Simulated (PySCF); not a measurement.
**ZnNH3: property calculation**

- system: ZnNH3, SMILES [NH2][ZnH]
- method: r2SCANh/def2-mTZVP, RKS, dispersion D3(BJ), sfX2C, C-PCM solvent acetone (PySCF 2.14.0)

The geometry was optimised with HF/CRENBS.

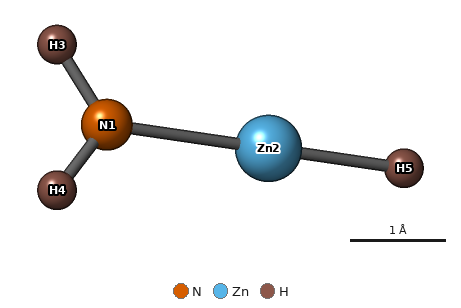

Figure 1. The structure (ball-and-stick view, seen at an oblique angle; atoms are numbered from 1 in the order of the input). Sticks mark near contacts. Bond lengths as drawn: H–N 1.00 Å, H–Zn 1.55 Å and N–Zn 1.85 Å.

Summary:

```csv
quantity,value
outcome,converged
total energy,−1849.110455 hartree
dispersion energy,−0.000537 hartree
solvation energy,−0.018935 hartree
basis functions,61
HOMO,−5.65 eV
LUMO,0.62 eV
dipole moment,0.50 D
hardware,"1 thread of Intel Xeon @ 2.50GHz (Skylake/Cascade Lake), 189 GiB of memory available, shared host"
wall time,25 s
peak memory,0.35 GiB
```

Input (run.py):
```python
import numpy
from pyscf import gto, scf, dft, lo, solvent

system = gto.M(
    atom='input.xyz',
    basis='def2-mtzvp',
    max_memory=1860,
    verbose=4,
)

mf = dft.RKS(system, xc='r2scanh')
mf = mf.sfx2c1e()
mf = mf.PCM()
mf.with_solvent.method = 'C-PCM'
mf.with_solvent.eps = 20.493
mf.disp = 'd3bj'
mf.kernel()

e_final = mf.e_tot
print('Final energy', e_final)
dip = mf.dip_moment()
pop, q = mf.mulliken_pop()
quad = mf.quad_moment()
occ = mf.mo_coeff[:, mf.mo_occ > 0]
iaos = lo.vec_lowdin(lo.iao.iao(system, occ), mf.get_ovlp())
c = iaos.T @ mf.get_ovlp() @ occ
pop_iao, q_iao = scf.hf.mulliken_pop(lo.iao.reference_mol(system), (c * mf.mo_occ[mf.mo_occ > 0]) @ c.T, numpy.eye(c.shape[0]), verbose=0)
print('IAO charges', numpy.round(q_iao, 4))
```

File input.xyz:
```
5

N     -0.299283    -0.756473     0.056732
Zn     0.390780     0.950446    -0.102849
H     -1.080871    -1.104561    -0.453049
H      0.057117    -1.460105     0.664847
H      0.968790     2.380175    -0.236525
```

Run as:
```bash
OMP_NUM_THREADS=1 python run.py
```

Output:
```
PySCF version 2.14.0

[INPUT] num. atoms = 5
[INPUT] num. electrons = 40
[INPUT] charge = 0
[INPUT] spin (= nelec alpha-beta = 2S) = 0
[INPUT] symmetry False subgroup None
[INPUT] Mole.unit = angstrom
[INPUT] Symbol           X                Y                Z      unit          X                Y                Z       unit  Magmom
[INPUT]  1 N     -0.299283000000  -0.756473000000   0.056732000000 AA   -0.565562903738  -1.429526790628   0.107207942499 Bohr   0.0
[INPUT]  2 Zn     0.390780000000   0.950446000000  -0.102849000000 AA    0.738467174958   1.796082636188  -0.194356442185 Bohr   0.0
[INPUT]  3 H     -1.080871000000  -1.104561000000  -0.453049000000 AA   -2.042550165985  -2.087317777876  -0.856138531008 Bohr   0.0
[INPUT]  4 H      0.057117000000  -1.460105000000   0.664847000000 AA    0.107935487057  -2.759198563108   1.256378744739 Bohr   0.0
[INPUT]  5 H      0.968790000000   2.380175000000  -0.236525000000 AA    1.830747772217   4.497878878537  -0.446967471613 Bohr   0.0

nuclear repulsion = 91.9457625235854
number of shells = 31
number of NR pGTOs = 129
number of NR cGTOs = 61
basis = def2-mtzvp
ecp = {}

******** <class 'pyscf.solvent._attach_solvent.PCMsfX2C1eRKS'> ********
method = PCMsfX2C1eRKS
initial guess = minao
damping factor = 0
level_shift factor = 0
DIIS = <class 'pyscf.scf.diis.CDIIS'>
diis_start_cycle = 1
diis_space = 8
diis_damp = 0
SCF conv_tol = 1e-09
SCF conv_tol_grad = None
SCF max_cycles = 50
direct_scf = True
direct_scf_tol = 1e-13
XC library pyscf.dft.libxc version 7.0.0
    S. Lehtola, C. Steigemann, M. J.T. Oliveira, and M. A.L. Marques.,  SoftwareX 7, 1–5 (2018)
XC functionals = r2scanh
radial grids:
    Treutler-Ahlrichs [JCP 102, 346 (1995); DOI:10.1063/1.469408] (M4) radial grids

becke partition: Becke, JCP 88, 2547 (1988); DOI:10.1063/1.454033
pruning grids: <function nwchem_prune>
grids dens level: 3
symmetrized grids: False
atomic radii adjust function: <function treutler_atomic_radii_adjust>
small_rho_cutoff = 0

******** <class 'pyscf.x2c.sfx2c1e.SpinFreeX2CHelper'> ********
approx = 1e
xuncontract = 1
******** <class 'pyscf.solvent.pcm.PCM'> (In testing) ********

WARN: PCM is an experimental feature. It is still in testing.
Features and APIs may be changed in the future.

lebedev_order = 29 (302 grids per sphere)
eps = 20.493
frozen = False
Set gradient conv threshold to 3.16228e-05
Initial guess from minao.
tot grids = 63968
PCM E_diel = -0.00311321122328985
Solvent Energy = -0.00311321122328985
Calc dispersion correction with DFTD3.
Parameters: xc=r2scanh, version=d3bj, atm=False
init E= -1848.69102319432
  HOMO = -0.274500319162663  LUMO = -0.0136720316918897  gap/eV = 7.09750
PCM E_diel = -0.0225521630544699
Solvent Energy = -0.0225521630544699
cycle= 1 E= -1849.01675534139  delta_E= -0.326  |g|= 0.778  |ddm|=  1.7
  HOMO = -0.0921714436773122  LUMO = 0.0361421949512355  gap/eV = 3.49159
PCM E_diel = -0.0134272613189196
Solvent Energy = -0.0134272613189196
cycle= 2 E= -1848.77704690195  delta_E= 0.24  |g|= 1.58  |ddm|= 1.09
  HOMO = -0.200386519483942  LUMO = 0.0222192588498729  gap/eV = 6.05741
PCM E_diel = -0.0177962026078882
Solvent Energy = -0.0177962026078882
cycle= 3 E= -1849.10974074774  delta_E= -0.333  |g|= 0.0586  |ddm|= 0.667
  HOMO = -0.210997179454456  LUMO = 0.0210851923895916  gap/eV = 6.31528
PCM E_diel = -0.0188102160257997
Solvent Energy = -0.0188102160257997
cycle= 4 E= -1849.11019575647  delta_E= -0.000455  |g|= 0.0458  |ddm|= 0.0543
  HOMO = -0.206077034122419  LUMO = 0.0229195801466986  gap/eV = 6.23132
PCM E_diel = -0.0188735711023535
Solvent Energy = -0.0188735711023535
cycle= 5 E= -1849.11044122485  delta_E= -0.000245  |g|= 0.00814  |ddm|= 0.0254
  HOMO = -0.207458260371485  LUMO = 0.0228003194049187  gap/eV = 6.26566
PCM E_diel = -0.0189056185211817
Solvent Energy = -0.0189056185211817
cycle= 6 E= -1849.11045472427  delta_E= -1.35e-05  |g|= 0.00111  |ddm|= 0.0074
  HOMO = -0.207494217483159  LUMO = 0.022767129097474  gap/eV = 6.26573
PCM E_diel = -0.0189334753196623
Solvent Energy = -0.0189334753196623
cycle= 7 E= -1849.11045490042  delta_E= -1.76e-07  |g|= 0.000218  |ddm|= 0.00115
  HOMO = -0.207481076241908  LUMO = 0.0227793484194123  gap/eV = 6.26571
PCM E_diel = -0.018934557456394
Solvent Energy = -0.018934557456394
cycle= 8 E= -1849.11045490539  delta_E= -4.97e-09  |g|= 2.23e-05  |ddm|= 0.000178
  HOMO = -0.207479852771179  LUMO = 0.0227804884544902  gap/eV = 6.26570
PCM E_diel = -0.0189350557836233
Solvent Energy = -0.0189350557836233
cycle= 9 E= -1849.11045490547  delta_E= -8.39e-11  |g|= 4.95e-06  |ddm|= 2.85e-05
  HOMO = -0.207480687558629  LUMO = 0.0227797673306327  gap/eV = 6.26571
PCM E_diel = -0.0189350676773907
Solvent Energy = -0.0189350676773907
Extra cycle  E= -1849.11045490547  delta_E= 5.46e-12  |g|= 1.05e-05  |ddm|= 7.86e-06
converged SCF energy = -1849.11045490547
Final energy -1849.1104549054673
Dipole moment(X, Y, Z, Debye): -0.18552, -0.45906,  0.04304
 ** Mulliken pop  **
pop of  0 N 1s            0.82199
pop of  0 N 2s            1.15000
pop of  0 N 3s            0.52164
pop of  0 N 4s            0.88885
pop of  0 N 5s            0.23728
pop of  0 N 2px           0.51292
pop of  0 N 2py           0.49291
pop of  0 N 2pz           0.52934
pop of  0 N 3px           0.60405
pop of  0 N 3py           0.60848
pop of  0 N 3pz           0.61217
pop of  0 N 4px           0.40886
pop of  0 N 4py           0.35077
pop of  0 N 4pz           0.46338
pop of  0 N 3dxy          0.00455
pop of  0 N 3dyz          0.00647
pop of  0 N 3dz^2         0.00045
pop of  0 N 3dxz          0.00441
pop of  0 N 3dx2-y2       0.00321
pop of  1 Zn 1s           2.00066
pop of  1 Zn 2s           1.99954
pop of  1 Zn 3s           1.27796
pop of  1 Zn 4s           0.70374
pop of  1 Zn 5s           0.74760
pop of  1 Zn 6s           0.10335
pop of  1 Zn 2px          1.99775
pop of  1 Zn 2py          1.99785
pop of  1 Zn 2pz          1.99773
pop of  1 Zn 3px          1.61705
pop of  1 Zn 3py          1.63170
pop of  1 Zn 3pz          1.61456
pop of  1 Zn 4px          0.38504
pop of  1 Zn 4py          0.38326
pop of  1 Zn 4pz          0.38533
pop of  1 Zn 5px          0.08584
pop of  1 Zn 5py          0.31780
pop of  1 Zn 5pz          0.04923
pop of  1 Zn 3dxy         1.07112
pop of  1 Zn 3dyz         1.08857
pop of  1 Zn 3dz^2        1.07904
pop of  1 Zn 3dxz         1.09132
pop of  1 Zn 3dx2-y2      1.07060
pop of  1 Zn 4dxy         0.63846
pop of  1 Zn 4dyz         0.64639
pop of  1 Zn 4dz^2        0.64400
pop of  1 Zn 4dxz         0.65000
pop of  1 Zn 4dx2-y2      0.63798
pop of  1 Zn 5dxy         0.26901
pop of  1 Zn 5dyz         0.26174
pop of  1 Zn 5dz^2        0.26381
pop of  1 Zn 5dxz         0.25824
pop of  1 Zn 5dx2-y2      0.26958
pop of  2 H 1s            0.27223
pop of  2 H 2s            0.30173
pop of  2 H 3s            0.06950
pop of  3 H 1s            0.27223
pop of  3 H 2s            0.30175
pop of  3 H 3s            0.06951
pop of  4 H 1s            0.22696
pop of  4 H 2s            0.53560
pop of  4 H 3s            0.49289
 ** Mulliken atomic charges  **
charge of    0N =     -1.22174
charge of    1Zn =      0.76414
charge of    2H =      0.35654
charge of    3H =      0.35651
charge of    4H =     -0.25545
Traceless quadrupole moment (Debye*A):

IAO charges [-1.2399  1.2084  0.2614  0.2614 -0.4913]
```

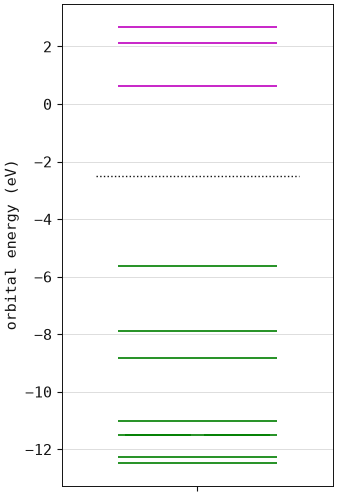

Figure 2. Orbital energies near the frontier; the dotted line parts filled from empty levels, and levels within 0.02 eV of each other stand side by side. Highest filled −5.65 eV, lowest empty 0.62 eV, 6.27 eV apart.
